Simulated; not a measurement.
# Charge state 0 of Cs_Li in LiF (Fm-3m), part 2 of 2

How does the lattice of LiF (Fm-3m) respond to Cs_Li at charge 0, and which states lie at the filling edge? The model is a cell of 54 host atoms with 1 Li taken out and 1 Cs put in.

Plane-wave PAW DFT, PBEsol; relaxation and single points of a defect supercell.

So far: Starting point; Relaxing the atoms, PBEsol.

**3. Levels and charges at this geometry**

Level of this step: plane-wave PAW DFT, PBEsol; single point of a neutral defect supercell on the structure relaxed with PBEsol; PAW set soft_1.

Defect states can disperse in a cell of this size, so the energy is taken again at a 2×2×2 shifted mesh, on the relaxed structure. This run also reports how far each state near the gap is spread.

The sampling is now a 2×2×2 shifted mesh.

Contents of q0.point/input.yaml:

```yaml
crystal:
  checkpoint: "../q0.relax.run"
  host: checkpoint
basis:
  ecutwfc: 420
  xc_grid: 2
hamiltonian:
  xc: pbesol
  pseudopotentials: { kind: paw, paw: { folder: soft_1 }, xc_functional: pbe }
kpoints:
  mp_grid: { grid: [2, 2, 2], shift: [0.5, 0.5, 0.5] }
scf:
  occupations: { method: fermi_dirac, width: 0.01 }
  max_iter: 80
output:
  forces: true
  eigenvalues: true
  charged_corrections:
    epsilon: 2.09
    static_epsilon: 9.46
    defect_position: [0.666667, 0.666667, 0.333333]
  eigenstates: { localisation: true }
  populations: true
  band_densities: [{ bands: [v1, v1] }, { bands: [c1, c1] }]
  write_density: true
  write_potential: true
  volumetric_format: npy
  elf: true
checkpoint:
  read: "../q0.relax.run"
  write: "../q0.point.run"
  compress: false
  write_wavefunctions: false
  write_every: 100000
```

The run is started by

```console
$ dft run input.yaml --threads 4 --pin off --max-ram 7536MiB --backend cpu --events-out ev --progress --plain --runs-dir out
```

Numbers of over 12 decimals in the logs are rounded to 6 here.

The log of the run:

```text
[...]
crystal.checkpoint: the structure is that of <dir>, a `relax` run, at its step 6: its result, under pbesol at a charge of 0 e; 54 atoms read, 0 with a starting moment; crystal.structure_sha256 for this input is
[...]
Crystal: 54 atoms, lattice volume = 434.138 Å³
Basis set: ecut = 420 eV, 8441 PW (Γ), exchange–correlation on 120×120×120 points (8 copies of the dense FFT grid, shifted against one another)
Bands: 192, of which v1, the nominal top of the filled ones, is band 138 counted from 1 (137 counted from 0)
Symmetry: 1 space group operations
[...]
k-points: 4 of 8 (time reversal used)
[...]
Stability of the state it starts from, as read at its close in the unpolarized treatment: not read negative (Ritz values of 1 − χ₀K, real part plus size of imaginary part, from 1.0 to 1.1, by its mixing steps under no symmetry)
[...]
iter 1 solved again at ethr=5.52e-7 eV; its pass at ethr=3.10e-3 eV (dr2=1.52e-3 eV) is discarded
[...]
SCF iter   6: F=-32553.423813 eV  HF=-32553.423813 eV  |F-HF|=1.21e-9  |Δ(HF+E_count)|=   7.96e-8  Δρ=1.23e-6  dr2=5.46e-9  ethr=3.62e-11  ⟨swp⟩=5.8  Hψ=3715  notcnv=0
SCF 1 converged in 6 iterations: F = -32553.423813 eV  dr2 = 5.46e-9
[...]
SCF converged after 6 iterations
Free energy (F): -32553.423813 eV
[...]
Internal energy: -32553.423813 eV  (E = F + TS)
E sigma→0 (E₀):  -32553.423813 eV
Fermi energy:    7.192614 eV
[...]
--- Forces (eV/Å), atoms counted from 1 ---
  atom   1  Li    -0.00452005    -0.00232201    -0.00720641
  atom   2  F     -0.00812935    -0.00885079    -0.00027402
  [... 12 atoms left out ...]
  atom  15  Li    -0.00083594     0.00390116     0.00259905
  [... 12 atoms left out ...]
  atom  28  F     -0.00633267    -0.00760236     0.01645341
  [... 3 atoms left out ...]
  atom  32  F     -0.00614530     0.01156926    -0.00701699
  [... 1 atom left out ...]
  atom  34  F     -0.01463663     0.00527958     0.00658989
  [... 4 atoms left out ...]
  atom  39  Li     0.00257428    -0.00162135     0.00294812
  [... 4 atoms left out ...]
  atom  44  F      0.01361660    -0.00762336    -0.00531904
  [... 1 atom left out ...]
  atom  46  F      0.00862320    -0.01205067     0.00821175
  [... 3 atoms left out ...]
  atom  50  F      0.00906318     0.00622056    -0.01542365
  atom  51  Cs    -0.00178363     0.00056381    -0.00025750
  [... 1 atom left out ...]
  atom  53  Li     0.00138782     0.00394185    -0.00056530
  [... 1 atom left out ...]
  max |Σ_I F_I| component: 5.29e-6 eV/Å
--- Band table (eV) ---
[...]
[... further k-points left out ...]
--- Löwdin populations: 54 sites ---
  site symbol       q [e]
     0     Li      2.2198
     1      F      7.7221
  [... 12 atoms left out ...]
    14     Li      2.2291
  [... 12 atoms left out ...]
    27      F      7.7285
  [... 3 atoms left out ...]
    31      F      7.7286
  [... 1 atom left out ...]
    33      F      7.7286
  [... 4 atoms left out ...]
    38     Li      2.2292
  [... 4 atoms left out ...]
    43      F      7.7284
  [... 1 atom left out ...]
    45      F      7.7284
  [... 3 atoms left out ...]
    49      F      7.7286
    50     Cs      7.9241
  [... 1 atom left out ...]
    52     Li      2.2292
  [... 1 atom left out ...]
  spilling = 0.006354 (of n_electrons = 276.000000)
--- Band densities, each state counted as filled ---
  window                                       electrons  max residual (eV)  cut levels
  bands: [v1, v1]                               2.000000             1.4e-9           1
  bands: [c1, c1]                               2.000000             6.9e-5           0
```

Run time: 28 s. Hardware: 4 threads of Arm Neoverse V2, shared host; peak memory 1.8 GiB.

Under PBEsol at a 2×2×2 shifted mesh the largest force component on this structure is 0.02 eV/Å.

States next to the filling edge at the first k-point, on the run's own zero (eigenstates.tsv). The participation number counts the atoms that a state is spread over, of 54; bands count from 0.

| spin | band | energy (eV) | occupation | participation | largest share on | share |
| --- | --- | --- | --- | --- | --- | --- |
| both | 132 | 2.021 | 2.00 | 16.5 | F46 | 0.10 |
| both | 133 | 2.043 | 2.00 | 16.6 | F34 | 0.10 |
| both | 134 | 2.045 | 2.00 | 16.1 | F50 | 0.11 |
| both | 135 | 2.890 | 2.00 | 7.1 | Cs51 | 0.27 |
| both | 136 | 3.039 | 2.00 | 6.6 | Cs51 | 0.25 |
| both | 137 | 3.039 | 2.00 | 6.5 | Cs51 | 0.25 |
| both | 138 | 11.253 | 0.00 | 52.4 | F16 | 0.02 |
| both | 139 | 11.707 | 0.00 | 14.6 | Cs51 | 0.22 |
| both | 140 | 11.944 | 0.00 | 8.9 | Cs51 | 0.30 |
| both | 141 | 11.944 | 0.00 | 8.9 | Cs51 | 0.30 |
| both | 142 | 12.271 | 0.00 | 47.8 | F6 | 0.04 |

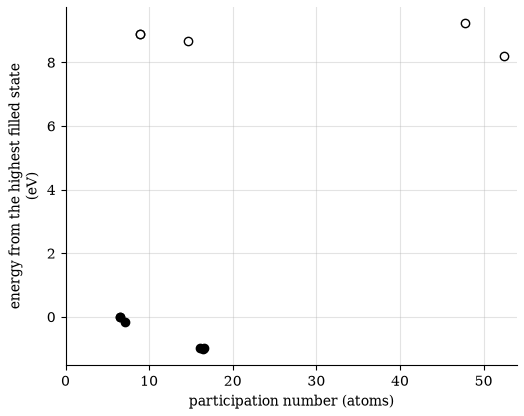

States next to the filling edge at the first k-point: energy against spread. Filled marks are occupied, open marks empty.

Under PBEsol at the first k-point of a 2×2×2 shifted mesh, the highest filled state is spread over 7 of 54 atoms, and the lowest empty one, 8.21 eV above it, is spread over 52 of 54 atoms.

Löwdin populations of the atoms near the centre, and their excess over far atoms of the same element, which can also hold differences between inequivalent host sites (the log counts sites from 0):

| atom | distance from the centre (Å) | electrons | excess |
| --- | --- | --- | --- |
| Cs51 | 0.01 | 7.924 | - |
| F46 | 2.41 | 7.728 | 0.006 |
| F50 | 2.42 | 7.729 | 0.007 |
| F44 | 2.42 | 7.728 | 0.006 |
| F34 | 2.42 | 7.729 | 0.007 |
| F28 | 2.42 | 7.728 | 0.006 |
| F32 | 2.42 | 7.729 | 0.007 |
| Li15 | 2.93 | 2.229 | 0.009 |

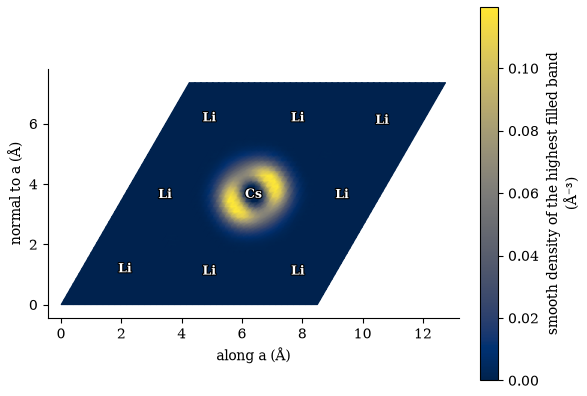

Smooth density of the highest filled band in the ac plane at fractional y = 0.667, through the centre, with atoms of Li and Cs within 0.45 Å of it.

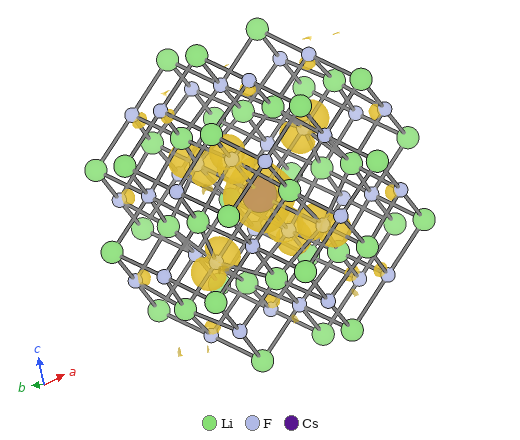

Surface of smooth density of the highest filled band = 0.036 Å⁻³, which holds about 70 % of the integral of its size. Atoms within 5.5 Å of the centre are drawn.

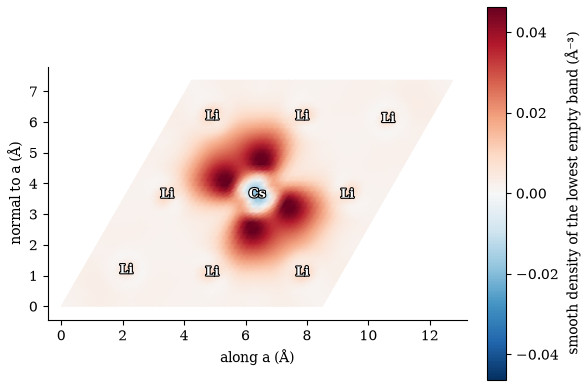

Smooth density of the lowest empty band in the ac plane at fractional y = 0.667, through the centre, with atoms of Li and Cs within 0.45 Å of it.

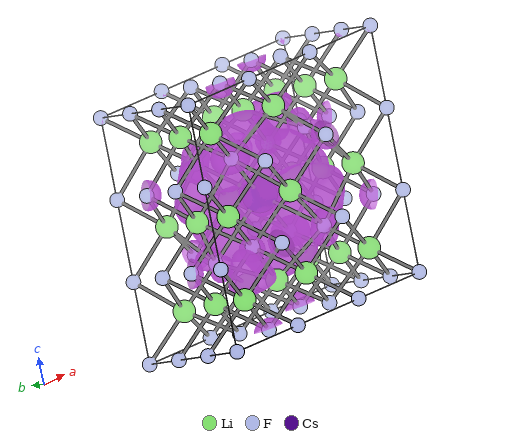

Surfaces of smooth density of the lowest empty band = ±0.013 Å⁻³, which hold about 50 % of the integral of its size. The two colours are the two signs. Bonds to atoms that aren't drawn are left out.

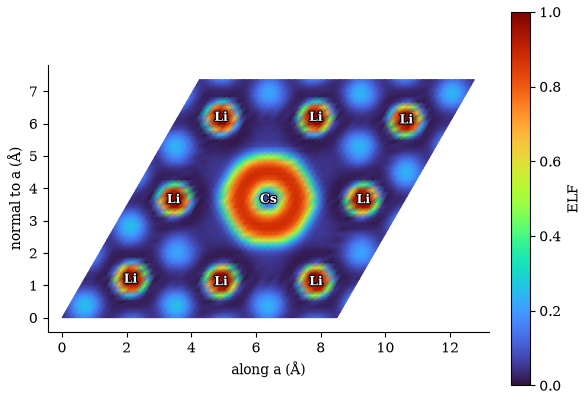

ELF in the ac plane at fractional y = 0.667, through the centre, with atoms of Li and Cs within 0.45 Å of it. It is the smooth field of the valence electrons, not physical close to the nuclei.

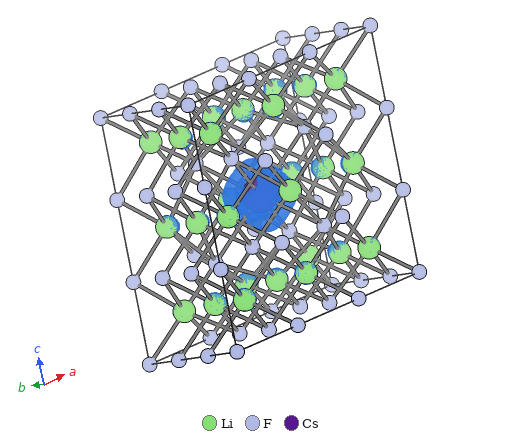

Surface of ELF = 0.85. Bonds to atoms that aren't drawn are left out.

From the caveats of place-levels on the PBEsol run of this state at a 2×2×2 shifted mesh, each cut to its opening words:

- charge 0: its alignment with the host at atomic sites is doubtful: the cell is too small to show whether the defect's potential has decayed: take a larger one

**4. Summary of results**

```json
{
  "charge": "0",
  "total moment": "none, the run has no spin polarisation",
  "energy gained in the first finished relaxation of this state as set up": "11.01 eV, from the randomly displaced start",
  "largest displacement from the ideal sites": "0.42 Å",
  "neighbours of Cs51": "F 2.41, F 2.42, F 2.42, F 2.42, F 2.42, F 2.42 Å",
  "move of Cs51 off its site": "0.01 Å",
  "highest filled state at the first k-point": "spread over 7 of 54 atoms",
  "lowest empty state at the first k-point": "8.21 eV above it, spread over 52 of 54 atoms"
}
```

In words: At charge 0 the cell relaxes by 11.01 eV from its start (a figure that depends in part on that start) in its first finished relaxation; after the last one (PBEsol) atoms stand up to 0.42 Å from the ideal sites; at the first k-point the highest filled state is spread over 7 of 54 atoms and the lowest empty one lies 8.21 eV above it. place-levels (PBEsol) holds charge 0 at 0 μB, and puts (+1/0) at 1.01 eV and (0/−1) at 9.53 eV (with band filling) above the valence top, with a gap of 9.06 eV. The energy fell by 11.008 eV from the randomly displaced start; against the sites as typed, F34 ends farthest off, by 0.42 Å, once the mean shift is taken out. Limits: the images are only 8.5 Å apart; PBEsol makes the gap too small and tends to spread out bound carriers; spin–orbit coupling, which can matter with heavy atoms, is left out.

[Logs are printed without paths, hosts, clocks, repeated set-up lines and the standing remarks that a program may print on its own settings, such as how far it seeks lower states.]

[Hosts, paths, dates, database ids (printed as entryN), source tags and the programs' standing remarks are cut or masked in the printed files.]

[A defect's name tells the site on which it was built; relaxed atoms can leave that site.]

[For some hosts the program warned that the k-mesh of the response run may be too coarse for force constants and the static dielectric constant; such warnings are not shown here.]
